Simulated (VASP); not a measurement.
## La3In with r2SCAN: from relaxation to properties

What structure and properties does r2SCAN give La3In, and how near are they to the measured ones? The steps: relaxing cell and atoms (r2SCAN), single point with fields (r2SCAN), bands along the symmetry lines (r2SCAN), density of states (r2SCAN), volume scan with r2SCAN, fit for r2SCAN and vibrations at Γ (r2SCAN). The start is a cell from a database of measured crystal structures.

Main program and level: VASP 6.6.1; r2SCAN; plane waves and PAW (La, In_d).

The experiments to compare with:

“Interstitial anionic electrons involved superconductivity and T-linear resistivity behavior in electride La3In” (2024, arxiv:2410.10443) reports for La3In, cubic Cu3Au type, by powder X-ray diffraction (ground flux-grown single crystals): lattice constant a (cubic lattice parameter) 5.0785 ± 0.0003 Å [measurement temperature not stated; ground flux-grown crystals].

This is a report of a sequence of runs, with most program output left out.

**1. The structure**

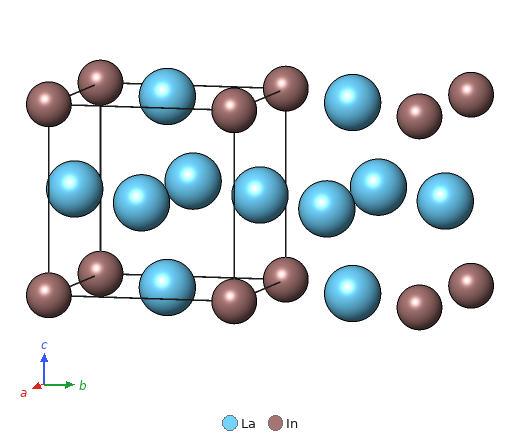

The cell as given, slightly off an axis (lanthanum blue, indium brown). 1×2×1 cells are drawn. Some periodic images of atoms are drawn too.

Coordinates:

```xyz
4
Lattice="5.0854 0.0000 0.0000 0.0000 5.0854 0.0000 0.0000 0.0000 5.0854" Properties=species:S:1:pos:R:3 pbc="T T T"
La    0.0000    2.5427    2.5427
La    2.5427    0.0000    2.5427
La    2.5427    2.5427    0.0000
In    0.0000    0.0000    0.0000
```

**2. Relaxing cell and atoms (r2SCAN)**

Properties are meant for the cell that this level of theory prefers, so cell and atoms are relaxed first (ISIF = 3) until forces and stress are small; EDIFFG sets the threshold. r2SCAN adds the kinetic-energy density, costs more than a GGA and is run with LASPH.

The input, INCAR:

```
SYSTEM = La3In
PREC = Accurate
ENCUT = 400
EDIFF = 1E-06
NELM = 100
ISMEAR = 1
SIGMA = 0.2
LREAL = .FALSE.
ALGO = Normal
METAGGA = R2SCAN
LASPH = .TRUE.
NBANDS = 29
LORBIT = 11
LWAVE = .FALSE.
LCHARG = .FALSE.
KPAR = 4
IBRION = 2
NSW = 60
ISIF = 3
EDIFFG = -0.01
```

The input, POSCAR:

```
La3In
1.0
    5.0854000000      0.0000000000      0.0000000000
    0.0000000000      5.0854000000      0.0000000000
    0.0000000000      0.0000000000      5.0854000000
La In
3 1
Direct
    0.0000000000      0.5000000000      0.5000000000
    0.5000000000      0.0000000000      0.5000000000
    0.5000000000      0.5000000000      0.0000000000
    0.0000000000      0.0000000000      0.0000000000
```

The input, KPOINTS:

```
Automatic mesh
0
Gamma
5 5 5
0 0 0
```

Potentials, in the order of the species: La and In_d (PBE family, release 64).

On the command line:

```sh
> mpirun -np 4 vasp_std
```

Wall time 36 s (4 MPI ranks of Intel Xeon 6975P-C (Granite Rapids), shared host); peak memory 0.95 GiB; 2.3 min of CPU time.

The k-mesh is coarse for a metal. The PAW data sets were made with PBE, which is usual practice but a small mismatch for other functionals. The run keeps the 48 symmetry operations of its start, so it cannot find a distortion of lower symmetry.

Step by step:

```
step  energy less that of the first step (eV)  largest force (eV/Å)  pressure (GPa)  volume (Å³)
   1                                   0.0000                0.0000           -0.22       131.52
   2                                  -0.0005                0.0000            0.04       130.66
```

```
conventional cell, symmetrised  before  after  change
                         a (Å)   5.085  5.074  -0.2 %
                         b (Å)   5.085  5.074  -0.2 %
                         c (Å)   5.085  5.074  -0.2 %
              volume (Å³/atom)   32.88  32.67  -0.6 %
```

Final coordinates:

```xyz
4
Lattice="5.0744 0.0000 0.0000 0.0000 5.0744 0.0000 0.0000 0.0000 5.0744" Properties=species:S:1:pos:R:3 pbc="T T T"
La    0.0000    2.5372    2.5372
La    2.5372    0.0000    2.5372
La    2.5372    2.5372    0.0000
In    0.0000    0.0000    0.0000
```

Numbers from this step:

| Quantity | Value |
| --- | --- |
| electrons | 46 |
| bands | 29 |
| irreducible k-points | 10 |
| symmetry operations | 48 |
| free energy (TOTEN) | -113.3594 eV |
| energy at zero smearing | -113.3580 eV |
| Fermi energy | 8.303 eV |
| pressure | 0.04237 GPa |
| metallic | yes |
| SCF cycles over all ionic steps | 25 |

It ends with forces that vanish by symmetry and a pressure of 0.04 GPa. The volume lies -0.6 % from that of the database's start, which holds the thermal and zero-point expansion of its experiment.

**3. Single point with fields (r2SCAN)**

The relaxed cell gets a fresh self-consistent run, on a basis set for its own volume, to fix the density and to check the remaining stress.

Changes to INCAR since step 2:

```diff
@@ -14,7 +14,5 @@
 LWAVE = .FALSE.
-LCHARG = .FALSE.
-KPAR = 4
-IBRION = 2
-NSW = 60
-ISIF = 3
-EDIFFG = -0.01
+LCHARG = .TRUE.
+ISIF = 2
+LELF = .TRUE.
+LVHAR = .TRUE.
```

The input, POSCAR:

```
La3In
1.0
    5.0743686854      0.0000000000      0.0000000000
    0.0000000000      5.0743686854      0.0000000000
    0.0000000000      0.0000000000      5.0743686854
La In
3 1
Direct
    0.0000000000      0.5000000000      0.5000000000
    0.5000000000      0.0000000000      0.5000000000
    0.5000000000      0.5000000000      0.0000000000
    0.0000000000      0.0000000000      0.0000000000
```

KPOINTS is that of step 2.

On the command line:

```sh
> mpirun -np 4 vasp_std
```

Run time: 17 s. Hardware: 4 MPI ranks; peak memory 0.61 GiB; 65 s of CPU time.

This step gave:

- electronic cycles: 14
- bands: 32
- free energy (TOTEN): -113.3593 eV
- energy at zero smearing: -113.3578 eV
- pressure: 0.03814 GPa

Valence electrons inside each PAW sphere by angular momentum. Sphere charges, by row:

```
atom  s (e)  p (e)  d (e)  f (e)  tot (e)
 La1  2.024  5.592  0.897  0.084    8.597
 La2  2.024  5.592  0.897  0.084    8.597
 La3  2.024  5.592  0.897  0.084    8.597
 In4  0.884  0.808  9.805      0     11.5
```

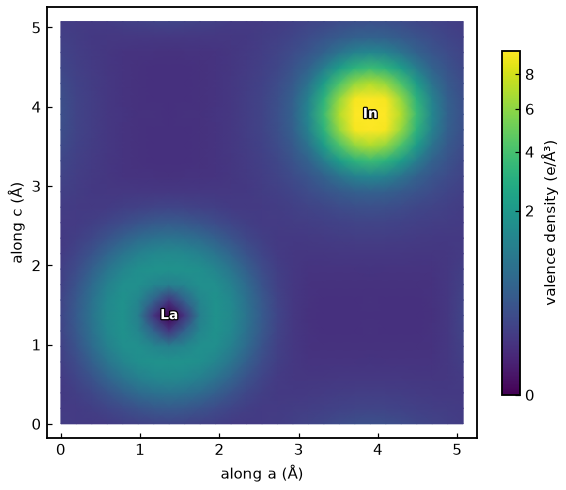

Valence density in the ac plane at fractional y = 0.000, with atoms of La and In within 0.2 Å of it. It is the smooth field of the valence electrons, not physical close to the nuclei. The map starts off the cell's origin, so that atoms lie inside it. The colour scale is stretched toward low values.

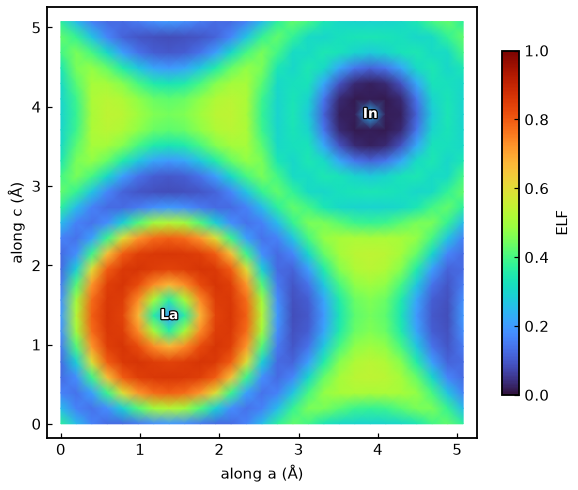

ELF in the ac plane at fractional y = 0.000, with atoms of La and In within 0.2 Å of it. It is the smooth field of the valence electrons, not physical close to the nuclei. The map starts off the cell's origin, so that atoms lie inside it.

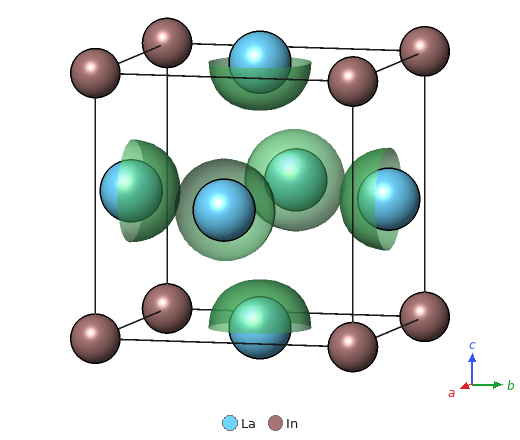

Surface of ELF = 0.79.

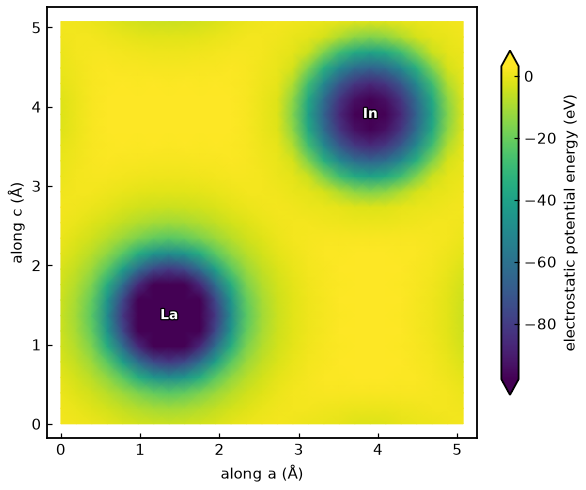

Electrostatic potential energy in the ac plane at fractional y = 0.000, with atoms of La and In within 0.2 Å of it. With pseudopotentials it is smooth inside the atoms' cores, unlike the true potential. The map starts off the cell's origin, so that atoms lie inside it.

In this run the pressure is 0.04 GPa, small enough to go on.

**4. Bands along the symmetry lines (r2SCAN)**

The mesh alone shows little of the dispersion and can miss band extrema, so KPOINTS_OPT adds a path through the symmetry points after the self-consistent cycle.

The input, INCAR:

```
SYSTEM = La3In
PREC = Accurate
ENCUT = 400
EDIFF = 1E-06
NELM = 100
ISMEAR = 1
SIGMA = 0.2
LREAL = .FALSE.
ALGO = Normal
METAGGA = R2SCAN
LASPH = .TRUE.
NBANDS = 37
LORBIT = 11
LWAVE = .FALSE.
LCHARG = .FALSE.
KPAR = 4
```

POSCAR is that of step 3.

KPOINTS is that of step 3.

The input, KPOINTS_OPT:

```
Line mode
16
Line-mode
Reciprocal
  0.00000000   0.00000000   0.00000000 GAMMA
  0.00000000   0.50000000   0.00000000 X

  0.00000000   0.50000000   0.00000000 X
  0.50000000   0.50000000   0.00000000 M

  0.50000000   0.50000000   0.00000000 M
  0.00000000   0.00000000   0.00000000 GAMMA

  0.00000000   0.00000000   0.00000000 GAMMA
  0.50000000   0.50000000   0.50000000 R

  0.50000000   0.50000000   0.50000000 R
  0.00000000   0.50000000   0.00000000 X

  0.50000000   0.50000000   0.00000000 M
  0.50000000   0.50000000   0.50000000 R
```

On the command line:

```sh
> mpirun -np 4 vasp_std
```

Elapsed: 2.6 min, on 4 MPI ranks; peak memory 1 GiB.

Spin-orbit coupling is off here; with elements this heavy it splits and shifts levels by tenths of an eV or more.

This step gave:

- electronic cycles: 15
- bands: 37
- pressure: 0.04011 GPa

Electronic bands along the path, in eV, zero at the Fermi level; # counts the bands kept:

```
    point     #3     #4     #5     #6     #7    #8    #9   #10
        Γ  -0.92  -0.92  -0.92  -0.87  -0.87  0.79  0.79  0.79
        X  -1.42  -0.89  -0.89  -0.58   0.65  1.11  1.26  1.31
        M  -1.50  -1.50   0.00   0.00   0.14  0.64  1.14  1.14
        Γ  -0.92  -0.92  -0.92  -0.87  -0.87  0.79  0.79  0.79
        R  -1.12  -1.12   0.12   0.12   0.12  1.40  1.54  1.54
        X  -1.42  -0.89  -0.89  -0.58   0.65  1.11  1.26  1.31
jump to M  -1.50  -1.50   0.00   0.00   0.14  0.64  1.14  1.14
        R  -1.12  -1.12   0.12   0.12   0.12  1.40  1.54  1.54
```

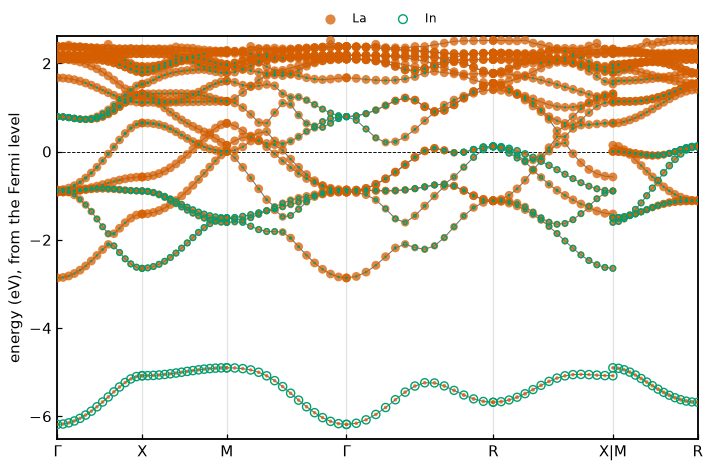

Electronic bands along the path; dots are coloured as in the legend, and their area grows with the weight.

There is no gap at this level.

**5. Density of states (r2SCAN)**

Here the states are counted by energy and projected on the atoms. The mesh is finer than in the run before.

Changes to INCAR since step 4:

```diff
@@ -5,3 +5,3 @@
 NELM = 100
-ISMEAR = 1
+ISMEAR = -5
 SIGMA = 0.2
@@ -16 +16,2 @@
 KPAR = 4
+NEDOS = 2001
```

POSCAR is that of step 4.

The input, KPOINTS:

```
Automatic mesh
0
Gamma
7 7 7
0 0 0
```

On the command line:

```sh
> mpirun -np 4 vasp_std
```

Elapsed: 33 s, on 4 MPI ranks; peak memory 0.98 GiB.

With tetrahedra the forces and stress of a metal are not exact derivatives of the energy.

This step gave:

* electronic cycles: 14
* irreducible k-points: 20
* free energy (TOTEN): -113.3522 eV
* Fermi energy: 8.280 eV
* pressure: -0.002615 GPa
* DOS at the Fermi level: 8.618 states/eV/cell

The density of states has structure finer than the step of the table below, so its rows give means over 1 eV, whole bins alone (the curve runs from -12.0 to 1.93 eV). Peaks (eV: height): total -1.4: 8.73, 0.0: 9.36, 1.1: 11.2, 1.6: 10.5; La d -1.4: 2.04, -0.9: 2.28, 0.0: 3.37, 1.0: 3.30; La f 1.1: 2.96, 1.6: 6.84; In p -2.0: 0.380, -1.4: 0.814, -0.9: 0.691, 0.0: 0.306; In s -5.1: 2.66.

States under -12.0 eV and over 1.9 eV are left out. Table of density of states by energy, zero at the Fermi level; means over each step; values in states/eV/cell:

```
energy (eV)   total     La d     La f     In p     In s
         -7       0        0        0        0        0
         -6   0.255  0.00746   3.3e-4   5.6e-4   0.0992
         -5    1.75   0.0690  0.00758  0.00184    0.759
         -4       0        0        0        0        0
         -3  0.0502   0.0130   1.8e-4   3.7e-4   1.3e-4
         -2    2.21    0.380   0.0186    0.209   0.0114
         -1    5.64     1.44    0.130    0.506   0.0108
          0    4.62     1.69    0.312    0.131  0.00367
          1    5.78     1.72     1.42    0.124   0.0113
```

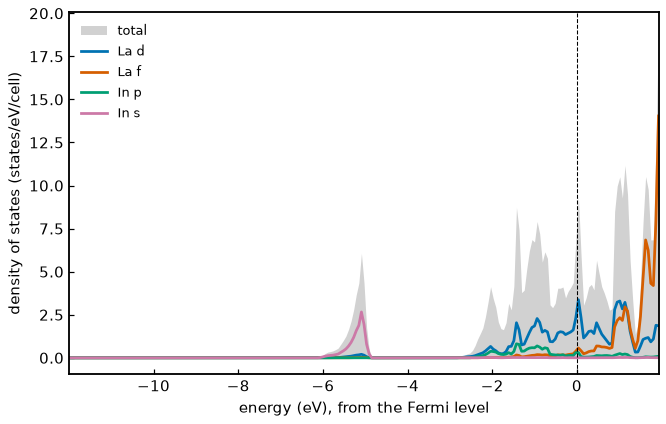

Density of states against energy.

The finer mesh and the other smearing move the Fermi level by -0.02 eV from the 5×5×5 run, a small shift, which tests the Fermi level alone. Of the states within 0.3 eV of the Fermi level, the largest shares in the PAW spheres are La d 37 % and La f 6 %. The rest lies in smaller channels or between the spheres.

**6. Volume scan with r2SCAN**

An equation of state needs energies on both sides of the minimum, all on one mesh and cutoff.

The input, INCAR:

```
SYSTEM = La3In
PREC = Accurate
ENCUT = 400
EDIFF = 1E-06
NELM = 100
ISMEAR = 1
SIGMA = 0.2
LREAL = .FALSE.
ALGO = Normal
METAGGA = R2SCAN
LASPH = .TRUE.
NBANDS = 29
LORBIT = 11
LWAVE = .FALSE.
LCHARG = .FALSE.
KPAR = 4
ISIF = 2
```

The input, POSCAR:

```
La3In
1.0
    4.9707810747      0.0000000000      0.0000000000
    0.0000000000      4.9707810747      0.0000000000
    0.0000000000      0.0000000000      4.9707810747
La In
3 1
Direct
    0.0000000000      0.5000000000      0.5000000000
    0.5000000000      0.0000000000      0.5000000000
    0.5000000000      0.5000000000      0.0000000000
    0.0000000000      0.0000000000      0.0000000000
```

The input, KPOINTS:

```
Automatic mesh
0
Gamma
5 5 5
0 0 0
```

On the command line:

```sh
> mpirun -np 4 vasp_std
```

Elapsed: 14 s, on 4 MPI ranks; peak memory 0.77 GiB; 54 s of CPU time.

The scan keeps the cell's shape and the fractional positions fixed.

This step gave:

```yaml
bands: 29
irreducible_k_points: 10
free_energy_toten: -113.2909 eV
energy_at_zero_smearing: -113.2855 eV
fermi_energy: 8.974 eV
pressure: 2.820 GPa
```

The pressure here is 2.82 GPa.

**7. Volume scan with r2SCAN (run 2)**

INCAR is that of step 6.

The input, POSCAR:

```
La3In
1.0
    5.0057877286      0.0000000000      0.0000000000
    0.0000000000      5.0057877286      0.0000000000
    0.0000000000      0.0000000000      5.0057877286
La In
3 1
Direct
    0.0000000000      0.5000000000      0.5000000000
    0.5000000000      0.0000000000      0.5000000000
    0.5000000000      0.5000000000      0.0000000000
    0.0000000000      0.0000000000      0.0000000000
```

KPOINTS is that of step 6.

On the command line:

```sh
> mpirun -np 4 vasp_std
```

The job ended after 19 s (4 MPI ranks; peak memory 0.9 GiB; 74 s of CPU time).

This step gave:

* free energy (TOTEN): -113.3290 eV
* energy at zero smearing: -113.3249 eV
* Fermi energy: 8.742 eV
* pressure: 1.815 GPa

The pressure falls from 2.82 to 1.81 GPa.

The run ends at a pressure of 1.81 GPa.

**8. Volume scan with r2SCAN (run 3)**

INCAR is that of step 7.

The input, POSCAR:

```
La3In
1.0
    5.0403114936      0.0000000000      0.0000000000
    0.0000000000      5.0403114936      0.0000000000
    0.0000000000      0.0000000000      5.0403114936
La In
3 1
Direct
    0.0000000000      0.5000000000      0.5000000000
    0.5000000000      0.0000000000      0.5000000000
    0.5000000000      0.5000000000      0.0000000000
    0.0000000000      0.0000000000      0.0000000000
```

KPOINTS is that of step 7.

On the command line:

```sh
> mpirun -np 4 vasp_std
```

Run time: 22 s. Hardware: 4 MPI ranks; peak memory 0.9 GiB; 83 s of CPU time.

The pressure falls from 1.81 to 0.89 GPa.

The run ends at a pressure of 0.89 GPa.

**9. Volume scan with r2SCAN (run 4)**

INCAR is that of step 8.

The input, POSCAR:

```
La3In
1.0
    5.0743686854      0.0000000000      0.0000000000
    0.0000000000      5.0743686854      0.0000000000
    0.0000000000      0.0000000000      5.0743686854
La In
3 1
Direct
    0.0000000000      0.5000000000      0.5000000000
    0.5000000000      0.0000000000      0.5000000000
    0.5000000000      0.5000000000      0.0000000000
    0.0000000000      0.0000000000      0.0000000000
```

KPOINTS is that of step 8.

On the command line:

```sh
> mpirun -np 4 vasp_std
```

Wall time 22 s (4 MPI ranks); peak memory 0.92 GiB.

The pressure falls from 0.89 to 0.04 GPa.

The run ends at a pressure of 0.04 GPa.

**10. Volume scan with r2SCAN (run 5)**

INCAR is that of step 9.

The input, POSCAR:

```
La3In
1.0
    5.1079747554      0.0000000000      0.0000000000
    0.0000000000      5.1079747554      0.0000000000
    0.0000000000      0.0000000000      5.1079747554
La In
3 1
Direct
    0.0000000000      0.5000000000      0.5000000000
    0.5000000000      0.0000000000      0.5000000000
    0.5000000000      0.5000000000      0.0000000000
    0.0000000000      0.0000000000      0.0000000000
```

KPOINTS is that of step 9.

On the command line:

```sh
> mpirun -np 4 vasp_std
```

Wall time 22 s (4 MPI ranks); peak memory 0.92 GiB.

The pressure falls from 0.04 to -0.73 GPa.

The run ends at a pressure of -0.73 GPa.

**11. Volume scan with r2SCAN (run 6)**

INCAR is that of step 10.

The input, POSCAR:

```
La3In
1.0
    5.1411443521      0.0000000000      0.0000000000
    0.0000000000      5.1411443521      0.0000000000
    0.0000000000      0.0000000000      5.1411443521
La In
3 1
Direct
    0.0000000000      0.5000000000      0.5000000000
    0.5000000000      0.0000000000      0.5000000000
    0.5000000000      0.5000000000      0.0000000000
    0.0000000000      0.0000000000      0.0000000000
```

KPOINTS is that of step 10.

On the command line:

```sh
> mpirun -np 4 vasp_std
```

It took 18 s on 4 MPI ranks; peak memory 0.9 GiB.

The pressure falls from -0.73 to -1.44 GPa.

The run ends at a pressure of -1.44 GPa.

**12. Volume scan with r2SCAN (run 7)**

A prediction first. A parabola through the 6 pressures of evenly scaled cells so far, P = 0.04 -40.5 t +70 t² GPa with t = ln(V/V₁) and V₁ the volume at scale 1, gives -2.08 GPa at t = +0.0583.

INCAR is that of step 11.

The input, POSCAR:

```
La3In
1.0
    5.1738913773      0.0000000000      0.0000000000
    0.0000000000      5.1738913773      0.0000000000
    0.0000000000      0.0000000000      5.1738913773
La In
3 1
Direct
    0.0000000000      0.5000000000      0.5000000000
    0.5000000000      0.0000000000      0.5000000000
    0.5000000000      0.5000000000      0.0000000000
    0.0000000000      0.0000000000      0.0000000000
```

KPOINTS is that of step 11.

On the command line:

```sh
> mpirun -np 4 vasp_std
```

Wall time 19 s (4 MPI ranks); peak memory 0.89 GiB.

The pressure falls from -1.44 to -2.07 GPa. The parabola predicted -2.08 GPa, -0.01 GPa off.

[end of part 1 of 2]

[Lines on the potential files, build, host, timing and source positions are cut from VASP's logs without a mark.]

[Logs are printed without paths, hosts, clocks, repeated set-up lines and the standing remarks that a program may print on its own settings, such as how far it seeks lower states.]

[Hosts, paths, dates, database ids (printed as entryN), source tags and the programs' standing remarks are cut or masked in the printed files.]

[A measured line is paired with the nearest computed mode of its activity, which favours agreement.]

[In band tables of VASP the shares of atoms and orbitals are scaled to a sum of 1 inside the atoms' spheres.]
